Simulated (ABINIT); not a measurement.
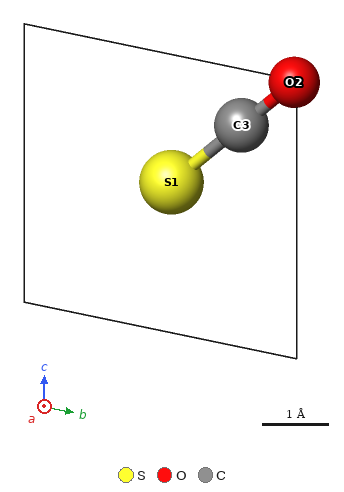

**Figure 1.** The structure (ball-and-stick view of the cell of the calculation, along the a axis; atoms are numbered from 1 in the order of the input).

Oneshot calculation of CSO (part 1 of 4)

The run: oneshot calculation of CSO (3 atoms in the cell). Method and program: Kohn-Sham DFT of a periodic cell, PBEsol, PseudoDojo NC SR PBEsol v0.4.1 standard, no spin polarisation (ABINIT 10.8.3).

The structure derives from a Materials Project entry.

## The input
```
# Datasets
ndtset 3

# Pseudopotentials
pp_dirpath "./"
pseudos "S.upf, O.upf, C.upf"

# Structure
acell 3*1.0 Angstrom
rprim
     3.2939890256     1.9017854506     2.0235195782
    -3.2939890256     1.9017854506     2.0235195782
     0.0000000000    -3.8035709013     2.0235195782
ntypat 3
znucl 16 8 6
natom 3
typat 1 2 3
xred
   0.5410040000   0.5410040000   0.5410040000
   0.9914930000   0.9914930000   0.9914930000
   0.7977030000   0.7977030000   0.7977030000

# Plane-wave basis
ecut 37.0

# k points
kptopt 1
ngkpt 4 4 4
nshiftk 1
shiftk 0.0 0.0 0.0
istwfk *1

# Exchange and correlation
ixc -116133

# Bands and occupations
occopt 1

# SCF cycle
nstep 80
diemac 6.0

# Output
iomode 3
prteig 0
prtebands 0

# Dataset 1: ground state
nband1 8
tolvrs1 1.0e-12
prtden1 1
prtwf1 0

# Dataset 2: empty bands at fixed density
iscf2 -2
getden2 1
nband2 20
nbdbuf2 4
tolwfr2 1.0e-12
nstep2 120
prtden2 0

# Dataset 3: self-energy
optdriver3 4
getwfk3 2
nband3 16
ecutsigx3 37.0
ecutwfn3 37.0
symsigma3 1
gwcalctyp3 15
ixc_sigma3 41
getden3 1
fftgw3 01
gw_qprange3 -12
```

Run on 1 thread of Arm Neoverse V2, 24 GiB of memory available, shared host.

Launched with:
```bash
abinit run.abi > log 2>&1
```

## The program's output
```
.Version 10.8.3 of ABINIT
 DATASET    1 : space group R3 m (#160); Bravais hR (rhombohedral)
================================================================================
 Values of the parameters that define the memory need for DATASET  1.
     intxc =       0    ionmov =       0      iscf =       7    lmnmax =       6
     lnmax =       6     mgfft =      48  mpssoang =       3    mqgrid =    3001
     natom =       3  nloc_mem =       1    nspden =       1   nspinor =       1
    nsppol =       1      nsym =       6    n1xccc =    2501    ntypat =       3
    occopt =       1   xclevel =       2
       mpw =        5538          nfft =      110592          nkpt =          13
================================================================================
================================================================================

 DATASET    2 : space group R3 m (#160); Bravais hR (rhombohedral)
================================================================================
 Values of the parameters that define the memory need for DATASET  2.
     intxc =       0    ionmov =       0      iscf =      -2    lmnmax =       6
     lnmax =       6     mgfft =      48  mpssoang =       3    mqgrid =    3001
     natom =       3  nloc_mem =       1    nspden =       1   nspinor =       1
    nsppol =       1      nsym =       6    n1xccc =    2501    ntypat =       3
    occopt =       1   xclevel =       2
       mpw =        5538          nfft =      110592          nkpt =          13
================================================================================
================================================================================

 DATASET    3 : space group R3 m (#160); Bravais hR (rhombohedral)
================================================================================
 Values of the parameters that define the memory need for DATASET  3.
     intxc =       0    ionmov =       0      iscf =       7    lmnmax =       6
     lnmax =       6     mgfft =      48  mpssoang =       3    mqgrid =    3001
     natom =       3  nloc_mem =       1    nspden =       1   nspinor =       1
    nsppol =       1      nsym =       6    n1xccc =    2501    ntypat =       3
    occopt =       1   xclevel =       2
       mpw =        5538          nfft =      110592          nkpt =          13
================================================================================
================================================================================

--------------------------------------------------------------------------------
------------- Echo of variables that govern the present computation ------------
--------------------------------------------------------------------------------
 -outvars: echo values of preprocessed input variables --------
            acell      1.8897261259E+00  1.8897261259E+00  1.8897261259E+00 Bohr
              amu      3.20660000E+01  1.59994000E+01  1.20110000E+01
           diemac      6.00000000E+00
             ecut      3.70000000E+01 Hartree
         ecutsigx1     0.00000000E+00 Hartree
         ecutsigx2     0.00000000E+00 Hartree
         ecutsigx3     3.70000000E+01 Hartree
          ecutwfn1     0.00000000E+00 Hartree
          ecutwfn2     0.00000000E+00 Hartree
          ecutwfn3     3.70000000E+01 Hartree
            fftgw1         21
            fftgw2         21
            fftgw3          1
           getden1          0
           getden2          1
           getden3          1
           getwfk1          0
           getwfk2          0
           getwfk3          2
        gwcalctyp1          0
        gwcalctyp2          0
        gwcalctyp3         15
       gw_qprange1          0
       gw_qprange2          0
       gw_qprange3        -12
             iscf1          7
             iscf2         -2
             iscf3          7
              ixc     -116133
        ixc_sigma1          1
        ixc_sigma2          1
        ixc_sigma3         41
           jdtset        1    2    3
                       outvar_i_n : Printing only first  50 k-points.
         kptrlatt        4    0    0      0    4    0      0    0    4
          kptrlen      3.25663214E+01
            natom           3
            nband1          8
            nband2         20
            nband3         16
          nbandhf           8
           nbdbuf1          0
           nbdbuf2          4
           nbdbuf3          0
           ndtset           3
            ngfft          48      48      48
             nkpt          13
           nkpthf          64
          npwsigx1          0
          npwsigx2          0
          npwsigx3       5477
            nstep1         80
            nstep2        120
            nstep3         80
             nsym           6
           ntypat           3
        optdriver1          0
        optdriver2          0
        optdriver3          4
           prtden1          1
           prtden2          0
           prtden3          1
        prtebands           0
           prteig           0
            prtwf1          0
            prtwf2          1
            prtwf3          1
            rprim      3.2939890256E+00  1.9017854506E+00  2.0235195782E+00
                      -3.2939890256E+00  1.9017854506E+00  2.0235195782E+00
                       0.0000000000E+00 -3.8035709013E+00  2.0235195782E+00
          spgroup         160
           tolvrs1     1.00000000E-12
           tolvrs2     0.00000000E+00
           tolvrs3     0.00000000E+00
           tolwfr1     0.00000000E+00
           tolwfr2     1.00000000E-12
           tolwfr3     0.00000000E+00
            typat      1  2  3
          usefock1          0
          usefock2          0
          usefock3          1
           xangst     -7.1305947445E-17 -5.4100597526E-11  3.2841965577E+00
                       6.1499139718E-17 -9.9149541113E-11  6.0189164914E+00
                       1.6834535634E-16 -7.9769947503E-11  4.8425029143E+00
            xcart     -1.3474871182E-16 -1.0223531257E-10  6.2062320376E+00
                       1.1621653105E-16 -1.8736547821E-10  1.1374103744E+01
                       3.1812661805E-16 -1.5074335386E-10  9.1510042719E+00
             xred      5.4100400000E-01  5.4100400000E-01  5.4100400000E-01
                       9.9149300000E-01  9.9149300000E-01  9.9149300000E-01
                       7.9770300000E-01  7.9770300000E-01  7.9770300000E-01
            znucl       16.00000    8.00000    6.00000

================================================================================

 chkinp: Checking input parameters for consistency, jdtset=   1.

 chkinp: Checking input parameters for consistency, jdtset=   2.

 chkinp: Checking input parameters for consistency, jdtset=   3.

================================================================================
== DATASET  1 ==================================================================

--- !DatasetInfo
iteration_state: {dtset: 1, }
dimensions: {natom: 3, nkpt: 13, mband: 8, nsppol: 1, nspinor: 1, nspden: 1, mpw: 5538, }
cutoff_energies: {ecut:  37.0, pawecutdg:  -1.0, }
electrons: {nelect:   1.60000000E+01, charge:   0.00000000E+00, occopt:   1.00000000E+00, tsmear:   1.00000000E-02, }
meta: {optdriver: 0, ionmov: 0, optcell: 0, iscf: 7, paral_kgb: 0, }
...

 Real(R)+Recip(G) space primitive vectors, cartesian coordinates (Bohr,Bohr^-1):
 R(1)=  6.2247371  3.5938537  3.8238978  G(1)=  0.0803247  0.0463755  0.0871711
 R(2)= -6.2247371  3.5938537  3.8238978  G(2)= -0.0803247  0.0463755  0.0871711
 R(3)=  0.0000000 -7.1877073  3.8238978  G(3)=  0.0000000 -0.0927509  0.0871711
 Unit cell volume ucvol=  5.1326179E+02 bohr^3
 Angles (23,13,12)=  9.97359550E+01  9.97359550E+01  9.97359550E+01 degrees

 getcut: wavevector=  0.0000  0.0000  0.0000  ngfft=  48  48  48
         ecut(hartree)=     37.000   => boxcut(ratio)=   2.15313

--- Pseudopotential description ------------------------------------------------
- pspini: atom type   1  psp file is ./S.upf
  16.00000   6.00000  180301                  znucl, zion, pspdat
12 -116133 2 -1 1146                          pspcod,pspxc,lmax,lloc,mmax
     nproj     2     2     2

- pspini: atom type   2  psp file is ./O.upf
   8.00000   6.00000  180301                  znucl, zion, pspdat
12 -116133 2 -1 936                           pspcod,pspxc,lmax,lloc,mmax
     nproj     2     2     1

- pspini: atom type   3  psp file is ./C.upf
   6.00000   4.00000  180301                  znucl, zion, pspdat
12 -116133 1 -1 1248                          pspcod,pspxc,lmax,lloc,mmax
     nproj     2     2     0

   3.08745608E+02                                ecore*ucvol(ha*bohr**3)
--------------------------------------------------------------------------------

================================================================================

--- !BeginCycle
iteration_state: {dtset: 1, }
solver: {iscf: 7, nstep: 80, nline: 4, wfoptalg: 0, }
tolerances: {tolvrs: 1.00E-12, }
...

     iter   Etot(hartree)      deltaE(h)  residm     vres2
 ETOT  1  -33.315998482306    -3.332E+01 2.251E-01 1.677E+02
 ETOT  2  -33.424716795616    -1.087E-01 3.483E-04 3.488E+02
 ETOT  3  -33.474468794790    -4.975E-02 7.841E-04 1.060E+01
 ETOT  4  -33.472291287597     2.178E-03 6.825E-05 2.226E+01
 ETOT  5  -33.475481140391    -3.190E-03 1.057E-04 2.266E+00
 ETOT  6  -33.475781901589    -3.008E-04 8.966E-06 7.664E-02
 ETOT  7  -33.475796675149    -1.477E-05 3.806E-07 1.391E-02
 ETOT  8  -33.475798553530    -1.878E-06 6.342E-08 1.873E-04
 ETOT  9  -33.475798584075    -3.055E-08 4.300E-10 1.167E-05
 ETOT 10  -33.475798585486    -1.411E-09 4.471E-11 4.428E-07
 ETOT 11  -33.475798585496    -1.051E-11 2.409E-12 2.821E-07
 ETOT 12  -33.475798585525    -2.891E-11 6.179E-13 1.503E-08
 ETOT 13  -33.475798585528    -2.721E-12 1.107E-13 3.830E-09
 ETOT 14  -33.475798585528    -4.263E-13 6.926E-15 3.187E-10
 ETOT 15  -33.475798585528     4.334E-13 1.244E-15 2.281E-11
 ETOT 16  -33.475798585529    -7.816E-13 1.089E-16 1.426E-13

 At SCF step   16       vres2   =  1.43E-13 < tolvrs=  1.00E-12 =>converged.

 Cartesian components of stress tensor (hartree/bohr^3)
  sigma(1 1)=  9.35330076E-06  sigma(3 2)=  1.94602907E-14
  sigma(2 2)=  9.35330077E-06  sigma(3 1)=  0.00000000E+00
  sigma(3 3)=  7.61710026E-05  sigma(2 1)=  0.00000000E+00

--- !ResultsGS
iteration_state: {dtset: 1, }
comment   : Summary of ground state results
lattice_vectors:
- [  6.2247371,   3.5938537,   3.8238978, ]
- [ -6.2247371,   3.5938537,   3.8238978, ]
- [  0.0000000,  -7.1877073,   3.8238978, ]
lattice_lengths: [   8.14158,    8.14158,    8.14158, ]
lattice_angles: [ 99.736,  99.736,  99.736, ] # degrees, (23, 13, 12)
lattice_volume:   5.1326179E+02
convergence: {deltae: -7.816E-13, res2:  1.426E-13, residm:  1.089E-16, diffor: null, }
etotal    :  -3.34757986E+01
entropy   :   0.00000000E+00
fermie    :  -1.02369209E-01
cartesian_stress_tensor: # hartree/bohr^3
- [  9.35330076E-06,   0.00000000E+00,   0.00000000E+00, ]
- [  0.00000000E+00,   9.35330077E-06,   1.94602907E-14, ]
- [  0.00000000E+00,   1.94602907E-14,   7.61710026E-05, ]
pressure_GPa:  -9.3047E-01
xred      :
- [  5.4100E-01,   5.4100E-01,   5.4100E-01,  S]
- [  9.9149E-01,   9.9149E-01,   9.9149E-01,  O]
- [  7.9770E-01,   7.9770E-01,   7.9770E-01,  C]
cartesian_forces: # hartree/bohr
- [ -7.50418961E-20,  -4.37029089E-19,  -2.44992143E-03, ]
- [  1.02443720E-19,   9.95842079E-19,  -1.79624307E-02, ]
- [ -2.74018244E-20,  -5.58812990E-19,   2.04123521E-02, ]
force_length_stats: {min:   2.44992143E-03, max:   2.04123521E-02, mean:   1.36082347E-02, }
...

 Integrated electronic density in atomic spheres:
 ------------------------------------------------
 Atom  Sphere_radius  Integrated_density
    1        2.00000          4.03009841
    2        2.00000          6.51502360
    3        2.00000          5.09342750
================================================================================

 ----iterations are completed or convergence reached----

 Mean square residual over all n,k,spin=   47.809E-18; max=  10.889E-17
 reduced coordinates (array xred) for    3 atoms
       0.541004000000      0.541004000000      0.541004000000
       0.991493000000      0.991493000000      0.991493000000
       0.797703000000      0.797703000000      0.797703000000
 rms dE/dt=  6.0272E-02; max dE/dt=  6.8668E-02; dE/dt below (all hartree)
    1       0.009349605009      0.009349605009      0.009349605009
    2       0.068667855142      0.068667855142      0.068667855142
    3      -0.078073392739     -0.078073392739     -0.078073392739

 cartesian coordinates (angstrom) at end:
    1     -0.00000000000000    -0.00000000005410     3.28419655765354
    2      0.00000000000000    -0.00000000009915     6.01891649144476
    3      0.00000000000000    -0.00000000007977     4.84250291426662

 cartesian forces (hartree/bohr) at end:
    1     -0.00000000000000    -0.00000000000000    -0.00244992143163
    2      0.00000000000000     0.00000000000000    -0.01796243066450
    3     -0.00000000000000    -0.00000000000000     0.02041235209613
 frms,max,avg= 9.1001535E-03 2.0412352E-02   0.000E+00  0.000E+00  4.876E-06 h/b

 cartesian forces (eV/Angstrom) at end:
    1     -0.00000000000000    -0.00000000000000    -0.12598002525452
    2      0.00000000000000     0.00000000000000    -0.92366532229496
    3     -0.00000000000000    -0.00000000000000     1.04964534754948
 frms,max,avg= 4.6794871E-01 1.0496453E+00   0.000E+00  0.000E+00  2.507E-04 e/A
 length scales=  1.889726125908  1.889726125908  1.889726125908 bohr
              =  1.000000000000  1.000000000000  1.000000000000 angstroms
 Fermi (or HOMO) energy (hartree) =  -0.10237   Average Vxc (hartree)=  -0.25178
 Eigenvalues (hartree) for nkpt=  13  k points:
 kpt#   1, nband=  8, wtk=  0.01563, kpt=  0.0000  0.0000  0.0000 (reduced coord)
  -0.87520   -0.59255   -0.33708   -0.25408   -0.25408   -0.25118   -0.10730   -0.10730
 prteigrs : prtvol=0 or 1, do not print more k-points.

--- !EnergyTerms
iteration_state     : {dtset: 1, }
comment             : Components of total free energy in Hartree
kinetic             :  1.86992997884380E+01
hartree             :  1.30387487721907E+01
xc                  : -9.22469141373702E+00
Ewald energy        : -1.59862173059745E+01
psp_core            :  6.01536322166924E-01
local_psp           : -3.93764324256376E+01
non_local_psp       : -1.22804232297514E+00
total_energy        : -3.34757985855286E+01
total_energy_eV     : -9.10922885203484E+02
band_energy         : -5.60378366180568E+00
...

 Cartesian components of stress tensor (hartree/bohr^3)
  sigma(1 1)=  9.35330076E-06  sigma(3 2)=  1.94602907E-14
  sigma(2 2)=  9.35330077E-06  sigma(3 1)=  0.00000000E+00
  sigma(3 3)=  7.61710026E-05  sigma(2 1)=  0.00000000E+00

-Cartesian components of stress tensor (GPa)         [Pressure= -9.3047E-01 GPa]
- sigma(1 1)=  2.75183609E-01  sigma(3 2)=  5.72541518E-10
- sigma(2 2)=  2.75183609E-01  sigma(3 1)=  0.00000000E+00
- sigma(3 3)=  2.24102827E+00  sigma(2 1)=  0.00000000E+00

================================================================================
== DATASET  2 ==================================================================

--- !DatasetInfo
iteration_state: {dtset: 2, }
dimensions: {natom: 3, nkpt: 13, mband: 20, nsppol: 1, nspinor: 1, nspden: 1, mpw: 5538, }
cutoff_energies: {ecut:  37.0, pawecutdg:  -1.0, }
electrons: {nelect:   1.60000000E+01, charge:   0.00000000E+00, occopt:   1.00000000E+00, tsmear:   1.00000000E-02, }
meta: {optdriver: 0, ionmov: 0, optcell: 0, iscf: -2, paral_kgb: 0, }
...

 mkfilename : getden/=0, take file _DEN from output of DATASET   1.

 Real(R)+Recip(G) space primitive vectors, cartesian coordinates (Bohr,Bohr^-1):
 R(1)=  6.2247371  3.5938537  3.8238978  G(1)=  0.0803247  0.0463755  0.0871711
 R(2)= -6.2247371  3.5938537  3.8238978  G(2)= -0.0803247  0.0463755  0.0871711
 R(3)=  0.0000000 -7.1877073  3.8238978  G(3)=  0.0000000 -0.0927509  0.0871711
 Unit cell volume ucvol=  5.1326179E+02 bohr^3
 Angles (23,13,12)=  9.97359550E+01  9.97359550E+01  9.97359550E+01 degrees

 getcut: wavevector=  0.0000  0.0000  0.0000  ngfft=  48  48  48
         ecut(hartree)=     37.000   => boxcut(ratio)=   2.15313
--------------------------------------------------------------------------------
```
